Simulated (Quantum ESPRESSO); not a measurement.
# From density of states to photoemission: 1T-TiSe₂ monolayer

1T-TiSe₂ monolayer, a = 3.536 Å in the plane. Computed with PBE in Quantum ESPRESSO (a plane-wave cutoff of 544 eV and 12 × 12 × 1 k-points). Each shell's density of states is weighted with its atomic cross section and broadened (Gaussian of 0.3 eV, Lorentzian of 0.1 eV growing by 0.03 eV per eV of depth). Atoms further below the surface count less.

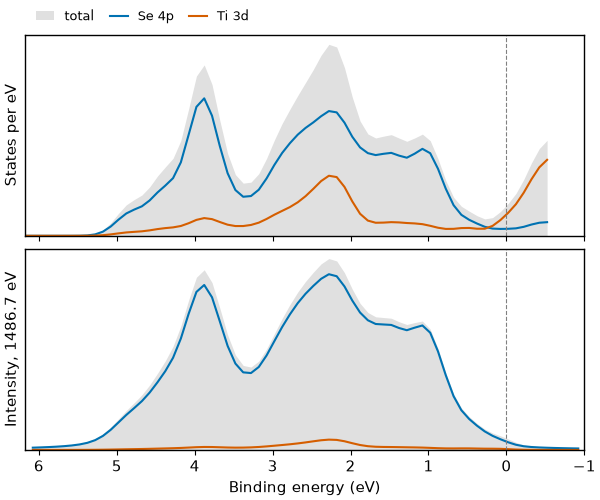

Of the filled states in the plot 74 % are Se 4p, but they give 92 % of the intensity that these states yield at 1486.7 eV, since their cross section per electron is the larger one. In the plot the spectrum peaks at 2.3 eV (Se 4p, 91 %) and 3.9 eV (Se 4p, 91 %). Another strong line lies outside the plot: Se 4s at 12.3 eV.

Measured spectra hold satellites and a background too, and their peaks are shifted by self-energy effects. By the usual oxidation states every shell is full or empty here, so PBE may have closed a gap that the real material has. The real material distorts into a charge-density wave below some temperature, which this small cell can't hold.

Wall times in the study that this comes from, which may hold more runs than are used here (PBE, TiSe2, 3 atoms, k-mesh 12×12×1, cutoff 544.2 eV), all on 4 MPI ranks of AMD EPYC 9R14 (Zen 4), shared host:

| program | run | wall time |
| --- | --- | --- |
| Quantum ESPRESSO's pw.x | SCF | 17 s |
| Quantum ESPRESSO's projwfc.x | projections | 1.6 s |

Each time is that of one step. Some steps read the files of earlier runs, which need not all be listed here.

[This study's Quantum ESPRESSO runs used version 7.5.]
